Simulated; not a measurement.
# Charge states of P_Si in Si₃N₄

P on a Si site (P_Si) in Si₃N₄ (P6₃/m), in a supercell of 126 atoms. The energies are PBEsol results of an electronic-structure code. Formation energies are given with chemical potentials of the pure elements. For Si that is the Si-rich limit. Other conditions shift all charge states alike, by an amount that depends on the compounds of P too. The solid line is the lowest formation energy, dotted lines continue each charge state, and the slope is the charge.

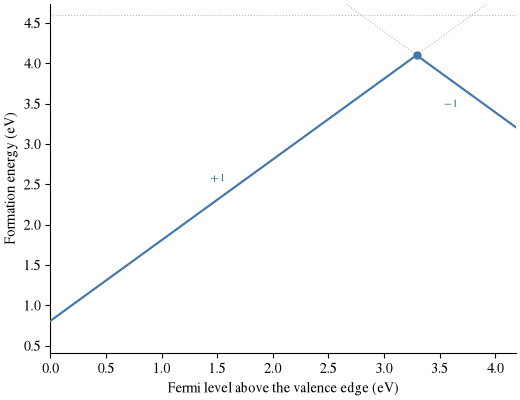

As the Fermi level rises through the gap, the lowest state goes +1 → −1. The transition level is ε(+1/−1) = 3.29 eV, counted from the valence edge. 0 is never the lowest state: the defect goes from +1 straight to −1, which is called negative-U behaviour.

Charge states from +1 to −1 were run. Charged states carry corrections for the periodic images and the potential's zero, of up to 0.21 eV. PBEsol gives a gap of 4.19 eV, probably less than the measured one, and it can misplace deep levels by an eV or more. The chemical potential of P is that of the pure element; where a compound with the host's elements holds it more firmly, the true limit is lower, which raises all these energies alike and leaves the levels alone.

Values given without a source come from calculations.

Measured cost of this study's runs, whether or not they are used above, all on 8 threads of Arm Neoverse V2, shared host:

| run | level | formula | atoms | charge | k-mesh | cutoff | runs | wall time |
| --- | --- | --- | --- | --- | --- | --- | --- | --- |
| relaxation of atoms | PBEsol | Si53PN72 | 126 | -1 | 1×1×1 | 420 eV | 1 | 4.4 min |
| relaxation of atoms | PBEsol, spin-polarised | Si53PN72 | 126 | 0 | 1×1×1 | 420 eV | 1 | 8.5 min |
| relaxation of atoms | PBEsol | Si53PN72 | 126 | +1 | 1×1×1 | 420 eV | 1 | 88 s |
| relaxation of atoms | PBEsol | Si3N4 | 42 | 0 | 1×1×3 | 420 eV | 1 | 7.4 s |
| SCF and bands | PBEsol | Si3N4 | 14 | 0 | 4×4×9 | 420 eV | 2 | 7.4 to 7.5 s each |
| SCF, from a saved state | PBEsol | Si53PN72 | 126 | -1 | 2×2×2 | 420 eV | 1 | 2 min |
| SCF, from a saved state | PBEsol, spin-polarised | Si53PN72 | 126 | 0 | 2×2×2 | 420 eV | 2 | 5.2 to 5.3 min each |
| SCF and fields at the nuclei, from a saved state | PBEsol, spin-polarised | Si53PN72 | 126 | 0 | 2×2×2 | 420 eV | 1 | 4.7 min |
| SCF, from a saved state | PBEsol | Si53PN72 | 126 | +1 | 2×2×2 | 420 eV | 1 | 2.1 min |
| SCF | PBEsol | Si3N4 | 42 | 0 | 2×2×6 | 420 eV | 1 | 11 s |
| place-levels (post-processing) | PBEsol | Si53PN72 | 126 | 0 | – | – | 1 | 0.43 s |

Each time is that of one step. Some steps read the files of earlier runs, which need not all be listed here.
